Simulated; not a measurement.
# Single-point calculation of CH2FMg (charge +1)

The run: single-point calculation of CH2FMg, charge +1. Method and program: RKS B3LYP-D4/def2-TZVPP.

The geometry is a minimum found at another level. The geometry comes from this level: PBE0-D4/def2-TZVP.

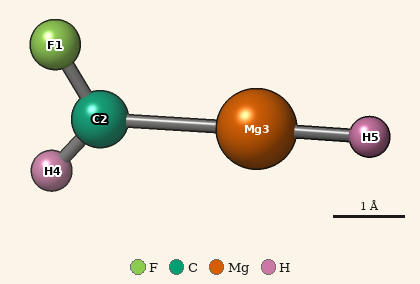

Figure 1. The structure as given in the input (ball-and-stick view, seen at a tilt; atoms are numbered from 1 in the order of the input). Sticks mark near contacts. Bond lengths as drawn: C–F 1.26 Å, C–H 1.11 Å, C–Mg 2.30 Å and H–Mg 1.66 Å.

### Input
```yaml
crystal:
  periodic: [false, false, false]
  atoms:
    - {symbol: F, position_ang: [-1.543216, -1.130480, 0.145260]}
    - {symbol: C, position_ang: [-0.320712, -0.872270, 0.310987]}
    - {symbol: Mg, position_ang: [0.538595, 1.145585, -0.381666]}
    - {symbol: H, position_ang: [0.153901, -1.742258, 0.802784]}
    - {symbol: H, position_ang: [1.171431, 2.599433, -0.877375]}
basis:
  gaussian: {orbitals: def2-TZVPP}
total_charge: 1
hamiltonian: {xc: {name: B3LYP}, dispersion: d4}
```

Command:
```bash
dft run in.yaml --threads 2 --pin off --events-out ev --progress --plain --max-ram 4352MiB
```

### What the program printed
```
Functional definition: B3LYP
  name "B3LYP"
  cite "Stephens, Devlin, Chabalowski & Frisch, J. Phys. Chem. 98, 11623 (1994) doi:10.1021/j100096a001"
  cite "Becke, Phys. Rev. A 38, 3098 (1988) doi:10.1103/PhysRevA.38.3098"
  cite "Lee, Yang & Parr, Phys. Rev. B 37, 785 (1988) doi:10.1103/PhysRevB.37.785"
  cite "Vosko, Wilk & Nusair, Can. J. Phys. 58, 1200 (1980) doi:10.1139/p80-159"
  parameter a0 = 0.2
  parameter ax = 0.72
  parameter ac = 0.81
  exchange = (1 - a0 - ax)*slater_x + ax*b88_x + a0*exact_x
  correlation = (1 - ac)*vwn_rpa_c + ac*lyp_c
742 factors; their error is unknown
mean field evaluation 1: about -9170.2433 eV, gradient 1.1e2 eV
mean field evaluation 2: about -8462.8441 eV, gradient 3.1e2 eV
mean field evaluation 4: about -9212.8933 eV, gradient 8.1e1 eV
mean field evaluation 8: about -9222.7024 eV, gradient 1.5e-1 eV
mean field evaluation 16: about -9222.7244 eV, gradient 1.5e-4 eV
mean field -9222.72442850 eV, -338.9288713604 hartree, gradient 2.3e-5 eV, S^2 0.000000; 0 other end points of the search recorded, 0 dependent functions left out
reference -9222.72468021 eV, -338.9288806105 hartree; 14, 14 occupied and 108, 108 virtual orbitals, 742 factors
Total energy: -9222.78950195 eV, -338.9312627656 hartree
```

### Summary

```tsv
quantity	value
outcome	converged
total energy	−9222.7895 eV
mean-field energy	−9222.7247 eV
dispersion energy	−0.0648 eV
SCF solution under orbital rotations	stable
hardware	2 threads of Intel Xeon @ 2.50GHz, 31 GiB of memory available, shared host
wall time	1.4 s (CPU time 2.5 s)
peak memory	0.19 GiB
```
